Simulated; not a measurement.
# AlAsH₂ (triplet): PBE, r2SCAN, PBE0, B3LYP, wB97M-V, B2PLYP over vertical spin and charge gaps, cc-pVDZ

Aim: run AlAsH₂ (triplet) with these functionals over vertical spin and charge gaps, and hold them against the top wave-function level at the same points.

Program: an electronic-structure code, Gaussian basis. Level of theory: cc-pVDZ, all electrons in the functionals, frozen cores in the correlation of double hybrids and RPA. These are calculated values, not measurements.

To be run: PBE, r2SCAN, PBE0, B3LYP, wB97M-V, B2PLYP, at charge 0, triplet; charge 0, singlet; charge 0, quintet; charge 1, doublet; charge 1, quartet.

15 further runs of the same task are left out: 9 for a known fault of the program, 6 set aside as unsound or not needed.

## Step 1: What is computed

The geometry is a PBE0/def2-TZVP stationary point (not a proven minimum). No spin-orbit coupling is included. The filled d shell of As may be among the frozen orbitals whatever the setting's name suggests; the logs give the count.

4 atoms, charge 0, spin multiplicity 3.

Atoms are counted from 1 here; the program's logs count them from 0.

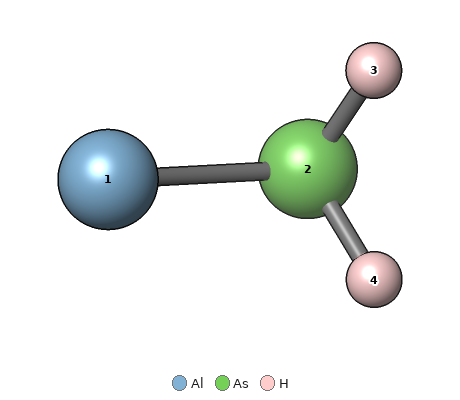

The geometry (aluminium light blue, arsenic green, hydrogen pink); atoms are numbered from 1 in the order of the file.

No dispersion term is added; wB97M-V holds VV10 nonlocal correlation. B3LYP takes the VWN-RPA correlation.

The geometry shown and the zero of energy belong to the point charge 0, triplet. The yardstick, RCCSDTQ, and other wave-function levels (R restricted, U unrestricted, valence and pair active spaces) come from earlier runs.

## Step 2: PBE, charge 0, triplet

in.yaml reads:

```yaml
crystal:
  periodic: [false, false, false]
  atoms:
    - {symbol: Al, position_ang: [0.036540, 0.000000, 1.832106]}
    - {symbol: As, position_ang: [-0.039784, 0.000000, -0.636952]}
    - {symbol: H, position_ang: [0.989539, 1.103858, -0.849067]}
    - {symbol: H, position_ang: [0.989541, -1.103856, -0.849067]}
basis:
  gaussian: {orbitals: cc-pVDZ}
magnetization: {spin_polarized: true, initial_magnetization: 2}
hamiltonian: {xc: {name: PBE}}
output: {orbitals: {seedname: orbitals}}
```

Started as:

```console
> dft run in.yaml --threads 1 --pin off --events-out ev --progress --plain --max-ram 2816MiB --backend cpu
```

What it wrote, cut to the lines that bear on the results:

```text
Functional definition: PBE
  name "PBE"
  cite "Perdew, Burke & Ernzerhof, Phys. Rev. Lett. 77, 3865 (1996) doi:10.1103/PhysRevLett.77.3865"
  parent pbe
[...]
597 factors; integrals over basis functions are off by at most 1.2e-3 eV
[...]
mean field -67454.81578589 eV, -2478.9187576150 hartree, gradient 4.1e-6 eV, S^2 2.003122; 5 other end points of the search recorded, 0 dependent functions left out
reference -67454.81581863 eV, -2478.9187588183 hartree; 25, 23 occupied and 30, 32 virtual orbitals, 597 factors
Total energy: -67454.81581863 eV, -2478.9187588183 hartree
```

It took 3.4 s on 1 thread of AMD EPYC 7R13, shared host.

From the report: ⟨S²⟩ of the determinant 2.003 (pure triplet: 2.00).

## Step 3: PBE, charge 0, singlet

in.yaml: that of step 2 with these lines changed.

```diff
@@ -9,3 +9,3 @@
   gaussian: {orbitals: cc-pVDZ}
-magnetization: {spin_polarized: true, initial_magnetization: 2}
+magnetization: {spin_polarized: true, initial_magnetization: 0}
 hamiltonian: {xc: {name: PBE}}
```

Same command.

What it wrote, cut to the lines that bear on the results:

```text
Functional definition: PBE
  name "PBE"
  cite "Perdew, Burke & Ernzerhof, Phys. Rev. Lett. 77, 3865 (1996) doi:10.1103/PhysRevLett.77.3865"
  parent pbe
[...]
597 factors; integrals over basis functions are off by at most 1.2e-3 eV
[...]
mean field -67456.28340418 eV, -2478.9726915924 hartree, gradient 4.3e-5 eV, S^2 0.000000; 5 other end points of the search recorded, 0 dependent functions left out
reference -67456.28343281 eV, -2478.9726926445 hartree; 24, 24 occupied and 31, 31 virtual orbitals, 597 factors
Total energy: -67456.28343281 eV, -2478.9726926445 hartree
```

Wall time 2.5 s (1 thread of AMD EPYC 7R13, shared host).

From the report: ⟨S²⟩ of the determinant 0.000 (pure singlet: 0.00).

From charge 0, triplet: -33.8 kcal/mol.

## Step 4: PBE, charge 0, quintet

in.yaml: that of step 3 with these lines changed.

```diff
@@ -9,3 +9,3 @@
   gaussian: {orbitals: cc-pVDZ}
-magnetization: {spin_polarized: true, initial_magnetization: 0}
+magnetization: {spin_polarized: true, initial_magnetization: 4}
 hamiltonian: {xc: {name: PBE}}
```

The command is unchanged.

What it wrote, cut to the lines that bear on the results:

```text
Functional definition: PBE
  name "PBE"
  cite "Perdew, Burke & Ernzerhof, Phys. Rev. Lett. 77, 3865 (1996) doi:10.1103/PhysRevLett.77.3865"
  parent pbe
[...]
597 factors; integrals over basis functions are off by at most 1.2e-3 eV
[...]
mean field -67450.82803724 eV, -2478.7722105551 hartree, gradient 1.7e-5 eV, S^2 6.001983; 3 other end points of the search recorded, 0 dependent functions left out
reference -67450.82807100 eV, -2478.7722117959 hartree; 26, 22 occupied and 29, 33 virtual orbitals, 597 factors
Total energy: -67450.82807100 eV, -2478.7722117959 hartree
```

Run time: 2.4 s. Hardware: 1 thread of AMD EPYC 7R13, shared host.

From the report: ⟨S²⟩ of the determinant 6.002 (pure quintet: 6.00).

From charge 0, triplet: +92.0 kcal/mol.

## Step 5: PBE, charge 1, doublet

in.yaml: that of step 4 with these lines changed.

```diff
@@ -9,3 +9,4 @@
   gaussian: {orbitals: cc-pVDZ}
-magnetization: {spin_polarized: true, initial_magnetization: 4}
+total_charge: 1
+magnetization: {spin_polarized: true, initial_magnetization: 1}
 hamiltonian: {xc: {name: PBE}}
```

Launched as before.

What it wrote, cut to the lines that bear on the results:

```text
Functional definition: PBE
  name "PBE"
  cite "Perdew, Burke & Ernzerhof, Phys. Rev. Lett. 77, 3865 (1996) doi:10.1103/PhysRevLett.77.3865"
  parent pbe
[...]
597 factors; integrals over basis functions are off by at most 1.2e-3 eV
[...]
mean field -67448.84765373 eV, -2478.6994328035 hartree, gradient 5.2e-5 eV, S^2 0.756564; 0 other end points of the search recorded, 0 dependent functions left out
reference -67448.84768583 eV, -2478.6994339832 hartree; 24, 23 occupied and 31, 32 virtual orbitals, 597 factors
Total energy: -67448.84768583 eV, -2478.6994339832 hartree
```

Wall time 1.3 s (1 thread of AMD EPYC 7R13, shared host).

From the report: ⟨S²⟩ of the determinant 0.757 (pure doublet: 0.75).

From charge 0, triplet: +137.6 kcal/mol.

## Step 6: PBE, charge 1, quartet

in.yaml: that of step 5 with these lines changed.

```diff
@@ -10,3 +10,3 @@
 total_charge: 1
-magnetization: {spin_polarized: true, initial_magnetization: 1}
+magnetization: {spin_polarized: true, initial_magnetization: 3}
 hamiltonian: {xc: {name: PBE}}
```

The command is unchanged.

What it wrote, cut to the lines that bear on the results:

```text
Functional definition: PBE
  name "PBE"
  cite "Perdew, Burke & Ernzerhof, Phys. Rev. Lett. 77, 3865 (1996) doi:10.1103/PhysRevLett.77.3865"
  parent pbe
[...]
597 factors; integrals over basis functions are off by at most 1.2e-3 eV
[...]
mean field -67444.99870515 eV, -2478.5579865520 hartree, gradient 4.2e-6 eV, S^2 3.752247; 4 other end points of the search recorded, 0 dependent functions left out
reference -67444.99874086 eV, -2478.5579878644 hartree; 25, 22 occupied and 30, 33 virtual orbitals, 597 factors
Total energy: -67444.99874086 eV, -2478.5579878644 hartree
```

Run time: 3.1 s. Hardware: 1 thread of AMD EPYC 7R13, shared host.

From the report: ⟨S²⟩ of the determinant 3.752 (pure quartet: 3.75).

From charge 0, triplet: +226.4 kcal/mol.

## Step 7: r2SCAN, charge 0, triplet

in.yaml: that of step 6 with these lines changed.

```diff
@@ -9,5 +9,3 @@
   gaussian: {orbitals: cc-pVDZ}
-total_charge: 1
-magnetization: {spin_polarized: true, initial_magnetization: 3}
-hamiltonian: {xc: {name: PBE}}
-output: {orbitals: {seedname: orbitals}}
+magnetization: {spin_polarized: true, initial_magnetization: 2}
+hamiltonian: {xc: {name: r2SCAN}}
```

Same command.

What it wrote, cut to the lines that bear on the results:

```text
Functional definition: r2SCAN
  name "r2SCAN"
  cite "Furness, Kaplan, Ning, Perdew & Sun, J. Phys. Chem. Lett. 11, 8208 (2020) doi:10.1021/acs.jpclett.0c02405"
  cite "Furness, Kaplan, Ning, Perdew & Sun, J. Phys. Chem. Lett. 11, 9248 (2020) doi:10.1021/acs.jpclett.0c03077"
  parent r2scan
[...]
597 factors; integrals over basis functions are off by at most 1.2e-3 eV
[...]
mean field -67466.73073202 eV, -2479.3566238093 hartree, gradient 4.5e-6 eV, S^2 2.007829; 4 other end points of the search recorded, 0 dependent functions left out
reference -67466.73074439 eV, -2479.3566242639 hartree; 25, 23 occupied and 30, 32 virtual orbitals, 597 factors
Total energy: -67466.73074439 eV, -2479.3566242639 hartree
```

Wall time 7 s (1 thread of AMD EPYC 7R13, shared host).

From the report: ⟨S²⟩ of the determinant 2.008 (pure triplet: 2.00).

## Step 8: r2SCAN, charge 0, singlet

in.yaml: that of step 7 with these lines changed.

```diff
@@ -9,3 +9,3 @@
   gaussian: {orbitals: cc-pVDZ}
-magnetization: {spin_polarized: true, initial_magnetization: 2}
+magnetization: {spin_polarized: true, initial_magnetization: 0}
 hamiltonian: {xc: {name: r2SCAN}}
```

Same command.

What it wrote, cut to the lines that bear on the results:

```text
Functional definition: r2SCAN
  name "r2SCAN"
  cite "Furness, Kaplan, Ning, Perdew & Sun, J. Phys. Chem. Lett. 11, 8208 (2020) doi:10.1021/acs.jpclett.0c02405"
  cite "Furness, Kaplan, Ning, Perdew & Sun, J. Phys. Chem. Lett. 11, 9248 (2020) doi:10.1021/acs.jpclett.0c03077"
  parent r2scan
[...]
597 factors; integrals over basis functions are off by at most 1.2e-3 eV
[...]
mean field -67468.05515056 eV, -2479.4052952929 hartree, gradient 1.0e-5 eV, S^2 0.000000; 2 other end points of the search recorded, 0 dependent functions left out
reference -67468.05516131 eV, -2479.4052956877 hartree; 24, 24 occupied and 31, 31 virtual orbitals, 597 factors
Total energy: -67468.05516131 eV, -2479.4052956877 hartree
```

Run time: 3.6 s. Hardware: 1 thread of AMD EPYC 7R13, shared host.

From the report: ⟨S²⟩ of the determinant 0.000 (pure singlet: 0.00).

From charge 0, triplet: -30.5 kcal/mol.

## Step 9: r2SCAN, charge 0, quintet

in.yaml: that of step 8 with these lines changed.

```diff
@@ -9,3 +9,3 @@
   gaussian: {orbitals: cc-pVDZ}
-magnetization: {spin_polarized: true, initial_magnetization: 0}
+magnetization: {spin_polarized: true, initial_magnetization: 4}
 hamiltonian: {xc: {name: r2SCAN}}
```

Same command.

What it wrote, cut to the lines that bear on the results:

```text
Functional definition: r2SCAN
  name "r2SCAN"
  cite "Furness, Kaplan, Ning, Perdew & Sun, J. Phys. Chem. Lett. 11, 8208 (2020) doi:10.1021/acs.jpclett.0c02405"
  cite "Furness, Kaplan, Ning, Perdew & Sun, J. Phys. Chem. Lett. 11, 9248 (2020) doi:10.1021/acs.jpclett.0c03077"
  parent r2scan
[...]
597 factors; integrals over basis functions are off by at most 1.2e-3 eV
[...]
mean field -67463.00560815 eV, -2479.2197280319 hartree, gradient 1.8e-5 eV, S^2 6.005072; 0 other end points of the search recorded, 0 dependent functions left out
reference -67463.00562053 eV, -2479.2197284868 hartree; 26, 22 occupied and 29, 33 virtual orbitals, 597 factors
Total energy: -67463.00562053 eV, -2479.2197284868 hartree
```

Wall time 3 s (1 thread of AMD EPYC 7R13, shared host).

From the report: ⟨S²⟩ of the determinant 6.005 (pure quintet: 6.00).

From charge 0, triplet: +85.9 kcal/mol.

## Step 10: r2SCAN, charge 1, doublet

in.yaml: that of step 9 with these lines changed.

```diff
@@ -9,3 +9,5 @@
   gaussian: {orbitals: cc-pVDZ}
-magnetization: {spin_polarized: true, initial_magnetization: 4}
+total_charge: 1
+magnetization: {spin_polarized: true, initial_magnetization: 1}
 hamiltonian: {xc: {name: r2SCAN}}
+output: {forces: true}
```

Launched as before.

What it wrote:

```text
Functional definition: r2SCAN
  name "r2SCAN"
  cite "Furness, Kaplan, Ning, Perdew & Sun, J. Phys. Chem. Lett. 11, 8208 (2020) doi:10.1021/acs.jpclett.0c02405"
  cite "Furness, Kaplan, Ning, Perdew & Sun, J. Phys. Chem. Lett. 11, 9248 (2020) doi:10.1021/acs.jpclett.0c03077"
  parent r2scan
  parameter k0 = 0.174
  parameter k1 = 0.065
  parameter a1 = 4.9479
  exchange = r2scan_x(k0 = k0, k1 = k1, a1 = a1)
  correlation = r2scan_c
597 factors; integrals over basis functions are off by at most 1.2e-3 eV
mean field evaluation 1: about -67456.1427 eV, gradient 2.0e1 eV
mean field evaluation 2: about -67427.9071 eV, gradient 5.5e1 eV
mean field evaluation 4: about -67460.4457 eV, gradient 3.8e0 eV
mean field evaluation 8: about -67460.6169 eV, gradient 6.0e-2 eV
mean field evaluation 16: about -67460.6170 eV, gradient 5.7e-5 eV
mean field -67460.61696598 eV, -2479.1319470511 hartree, gradient 5.7e-5 eV, S^2 0.768260; 0 other end points of the search recorded, 0 dependent functions left out
the calculation of the forces begins
reference -67460.61697811 eV, -2479.1319474972 hartree; 24, 23 occupied and 31, 32 virtual orbitals, 597 factors
Total energy: -67460.61697811 eV, -2479.1319474972 hartree
Atom 0 at     0.036540     0.000000     1.832106 Å, force     0.155300     0.000000     0.392871 eV/Å
Atom 1 at    -0.039784     0.000000    -0.636952 Å, force    -0.189353    -0.000000    -0.729238 eV/Å
Atom 2 at     0.989539     1.103858    -0.849067 Å, force     0.017026     0.072778     0.168184 eV/Å
Atom 3 at     0.989541    -1.103856    -0.849067 Å, force     0.017026    -0.072778     0.168184 eV/Å
Dipole moment:     0.127380     0.000000     1.057055 e Å
```

Wall time 3.3 s (1 thread of AMD EPYC 7R13, shared host).

From the report: ⟨S²⟩ of the determinant 0.768 (pure doublet: 0.75).

From charge 0, triplet: +141.0 kcal/mol.

## Step 11: r2SCAN, charge 1, quartet

in.yaml: that of step 10 with these lines changed.

```diff
@@ -10,3 +10,3 @@
 total_charge: 1
-magnetization: {spin_polarized: true, initial_magnetization: 1}
+magnetization: {spin_polarized: true, initial_magnetization: 3}
 hamiltonian: {xc: {name: r2SCAN}}
```

Same command.

What it wrote:

```text
Functional definition: r2SCAN
  name "r2SCAN"
  cite "Furness, Kaplan, Ning, Perdew & Sun, J. Phys. Chem. Lett. 11, 8208 (2020) doi:10.1021/acs.jpclett.0c02405"
  cite "Furness, Kaplan, Ning, Perdew & Sun, J. Phys. Chem. Lett. 11, 9248 (2020) doi:10.1021/acs.jpclett.0c03077"
  parent r2scan
  parameter k0 = 0.174
  parameter k1 = 0.065
  parameter a1 = 4.9479
  exchange = r2scan_x(k0 = k0, k1 = k1, a1 = a1)
  correlation = r2scan_c
597 factors; integrals over basis functions are off by at most 1.2e-3 eV
mean field evaluation 1: about -67452.9406 eV, gradient 1.8e1 eV
mean field evaluation 2: about -67445.0304 eV, gradient 3.3e1 eV
mean field evaluation 4: about -67456.9705 eV, gradient 1.9e0 eV
mean field evaluation 8: about -67457.0113 eV, gradient 1.0e-1 eV
mean field evaluation 16: about -67457.0116 eV, gradient 7.7e-5 eV
mean field evaluation 32: about -67456.8845 eV, gradient 2.7e-4 eV
mean field -67457.01159261 eV, -2478.9994520238 hartree, gradient 9.6e-8 eV, S^2 3.755318; 4 other end points of the search recorded, 0 dependent functions left out
the calculation of the forces begins
reference -67457.01160561 eV, -2478.9994525016 hartree; 25, 22 occupied and 30, 33 virtual orbitals, 597 factors
Total energy: -67457.01160561 eV, -2478.9994525016 hartree
Atom 0 at     0.036540     0.000000     1.832106 Å, force    -0.693819    -0.000001     0.658817 eV/Å
Atom 1 at    -0.039784     0.000000    -0.636952 Å, force     1.633507     0.000001     0.860667 eV/Å
Atom 2 at     0.989539     1.103858    -0.849067 Å, force    -0.469844     0.261780    -0.759742 eV/Å
Atom 3 at     0.989541    -1.103856    -0.849067 Å, force    -0.469843    -0.261780    -0.759742 eV/Å
Dipole moment:     0.120187     0.000000     0.396345 e Å
```

It took 12 s on 1 thread of AMD EPYC 7R13, shared host.

From the report: ⟨S²⟩ of the determinant 3.755 (pure quartet: 3.75).

From charge 0, triplet: +224.1 kcal/mol.

## Step 12: PBE0, charge 0, triplet

in.yaml: that of step 11 with these lines changed.

```diff
@@ -9,5 +9,4 @@
   gaussian: {orbitals: cc-pVDZ}
-total_charge: 1
-magnetization: {spin_polarized: true, initial_magnetization: 3}
-hamiltonian: {xc: {name: r2SCAN}}
-output: {forces: true}
+magnetization: {spin_polarized: true, initial_magnetization: 2}
+hamiltonian: {xc: {name: PBE0}}
+output: {orbitals: {seedname: orbitals}}
```

Launched as before.

What it wrote, cut to the lines that bear on the results:

```text
Functional definition: PBE0
  name "PBE0"
  cite "Adamo & Barone, J. Chem. Phys. 110, 6158 (1999) doi:10.1063/1.478522"
  cite "Perdew, Burke & Ernzerhof, Phys. Rev. Lett. 77, 3865 (1996) doi:10.1103/PhysRevLett.77.3865"
  parent pbe
[...]
597 factors; integrals over basis functions are off by at most 1.2e-3 eV
[...]
mean field -67457.27901981 eV, -2479.0092797922 hartree, gradient 3.7e-6 eV, S^2 2.006406; 1 other end points of the search recorded, 0 dependent functions left out
reference -67457.27904442 eV, -2479.0092806966 hartree; 25, 23 occupied and 30, 32 virtual orbitals, 597 factors
Total energy: -67457.27904442 eV, -2479.0092806966 hartree
```

Wall time 2.8 s (1 thread of AMD EPYC 7R13, shared host).

From the report: ⟨S²⟩ of the determinant 2.006 (pure triplet: 2.00).

## Step 13: PBE0, charge 0, singlet

in.yaml: that of step 12 with these lines changed.

```diff
@@ -9,3 +9,3 @@
   gaussian: {orbitals: cc-pVDZ}
-magnetization: {spin_polarized: true, initial_magnetization: 2}
+magnetization: {spin_polarized: true, initial_magnetization: 0}
 hamiltonian: {xc: {name: PBE0}}
```

The command is unchanged.

What it wrote, cut to the lines that bear on the results:

```text
Functional definition: PBE0
  name "PBE0"
  cite "Adamo & Barone, J. Chem. Phys. 110, 6158 (1999) doi:10.1063/1.478522"
  cite "Perdew, Burke & Ernzerhof, Phys. Rev. Lett. 77, 3865 (1996) doi:10.1103/PhysRevLett.77.3865"
  parent pbe
[...]
597 factors; integrals over basis functions are off by at most 1.2e-3 eV
[...]
mean field -67458.74342405 eV, -2479.0630956554 hartree, gradient 1.4e-5 eV, S^2 0.000000; 1 other end points of the search recorded, 0 dependent functions left out
reference -67458.74344544 eV, -2479.0630964414 hartree; 24, 24 occupied and 31, 31 virtual orbitals, 597 factors
Total energy: -67458.74344544 eV, -2479.0630964414 hartree
```

Run time: 2.1 s. Hardware: 1 thread of AMD EPYC 7R13, shared host.

From the report: ⟨S²⟩ of the determinant 0.000 (pure singlet: 0.00).

From charge 0, triplet: -33.8 kcal/mol.

Orbitals, density, ELF and potential are computed afterwards from the orbital file.

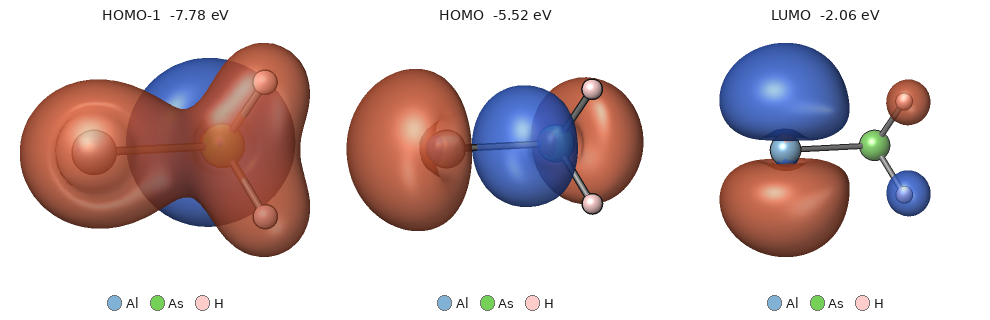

Frontier orbitals at PBE0/cc-pVDZ (alpha spin); each surface holds 70 % of the orbital's density, blue and red mark the sign.

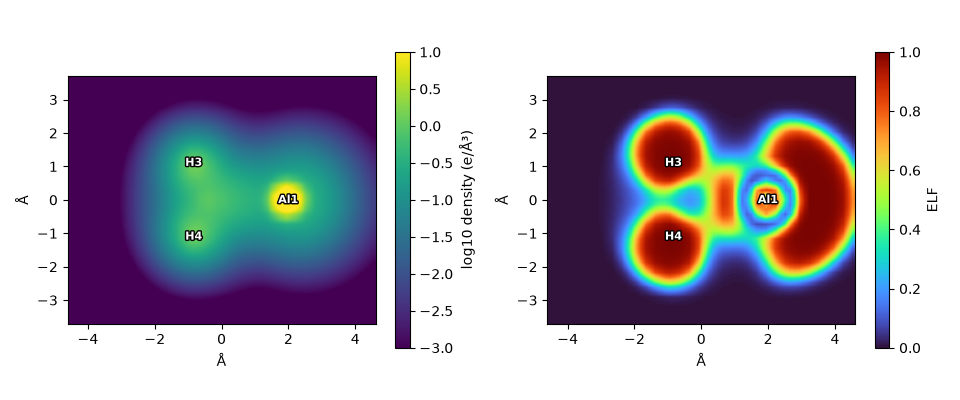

Density (left) and ELF (right) in a plane through or near 3 of the atoms.

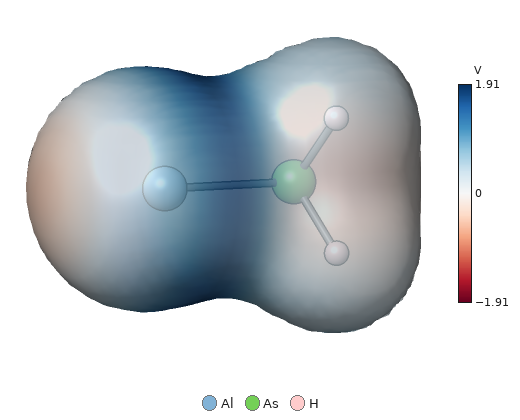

Electrostatic potential on the surface of density 0.002 e/bohr³; red is low, blue high. It runs from -0.96 V near As2 to 1.91 V near Al1.

## Step 14: PBE0, charge 0, quintet

in.yaml: that of step 13 with these lines changed.

```diff
@@ -9,3 +9,3 @@
   gaussian: {orbitals: cc-pVDZ}
-magnetization: {spin_polarized: true, initial_magnetization: 0}
+magnetization: {spin_polarized: true, initial_magnetization: 4}
 hamiltonian: {xc: {name: PBE0}}
```

The command is unchanged.

What it wrote, cut to the lines that bear on the results:

```text
Functional definition: PBE0
  name "PBE0"
  cite "Adamo & Barone, J. Chem. Phys. 110, 6158 (1999) doi:10.1063/1.478522"
  cite "Perdew, Burke & Ernzerhof, Phys. Rev. Lett. 77, 3865 (1996) doi:10.1103/PhysRevLett.77.3865"
  parent pbe
[...]
597 factors; integrals over basis functions are off by at most 1.2e-3 eV
[...]
mean field -67453.38534435 eV, -2478.8661898580 hartree, gradient 2.4e-5 eV, S^2 6.002910; 0 other end points of the search recorded, 0 dependent functions left out
reference -67453.38536963 eV, -2478.8661907872 hartree; 26, 22 occupied and 29, 33 virtual orbitals, 597 factors
Total energy: -67453.38536963 eV, -2478.8661907872 hartree
```

Wall time 2.1 s (1 thread of AMD EPYC 7R13, shared host).

From the report: ⟨S²⟩ of the determinant 6.003 (pure quintet: 6.00).

From charge 0, triplet: +89.8 kcal/mol.

## Step 15: PBE0, charge 1, doublet

in.yaml: that of step 14 with these lines changed.

```diff
@@ -9,4 +9,5 @@
   gaussian: {orbitals: cc-pVDZ}
-magnetization: {spin_polarized: true, initial_magnetization: 4}
+total_charge: 1
+magnetization: {spin_polarized: true, initial_magnetization: 1}
 hamiltonian: {xc: {name: PBE0}}
-output: {orbitals: {seedname: orbitals}}
+output: {forces: true, orbitals: {seedname: orbitals}}
```

Launched as before.

What it wrote:

```text
Functional definition: PBE0
  name "PBE0"
  cite "Adamo & Barone, J. Chem. Phys. 110, 6158 (1999) doi:10.1063/1.478522"
  cite "Perdew, Burke & Ernzerhof, Phys. Rev. Lett. 77, 3865 (1996) doi:10.1103/PhysRevLett.77.3865"
  parent pbe
  parameter a = 0.25
  parameter kappa = 0.804
  parameter beta = 0.06672455060314922
  exchange = (1 - a)*pbe_x(kappa = kappa, mu = beta*pi^2/3) + a*exact_x
  correlation = pbe_c(beta = beta)
597 factors; integrals over basis functions are off by at most 1.2e-3 eV
mean field evaluation 1: about -67447.7416 eV, gradient 1.8e1 eV
mean field evaluation 2: about -67440.9113 eV, gradient 3.2e1 eV
mean field evaluation 4: about -67451.1997 eV, gradient 1.7e0 eV
mean field evaluation 8: about -67451.2576 eV, gradient 9.7e-2 eV
mean field evaluation 16: about -67451.2579 eV, gradient 3.9e-4 eV
mean field -67451.25790355 eV, -2478.7880078507 hartree, gradient 3.6e-5 eV, S^2 0.764754; 0 other end points of the search recorded, 0 dependent functions left out
the calculation of the forces begins
reference -67451.25792760 eV, -2478.7880087344 hartree; 24, 23 occupied and 31, 32 virtual orbitals, 597 factors
Total energy: -67451.25792760 eV, -2478.7880087344 hartree
Atom 0 at     0.036540     0.000000     1.832106 Å, force     0.156249     0.000000     0.522744 eV/Å
Atom 1 at    -0.039784     0.000000    -0.636952 Å, force    -0.203742    -0.000000    -0.848985 eV/Å
Atom 2 at     0.989539     1.103858    -0.849067 Å, force     0.023746     0.095499     0.163120 eV/Å
Atom 3 at     0.989541    -1.103856    -0.849067 Å, force     0.023747    -0.095499     0.163120 eV/Å
Dipole moment:     0.122403     0.000000     1.033577 e Å
```

Wall time 2.1 s (1 thread of AMD EPYC 7R13, shared host).

From the report: ⟨S²⟩ of the determinant 0.765 (pure doublet: 0.75).

From charge 0, triplet: +138.9 kcal/mol.

(Part 1 of 3 ends here.)
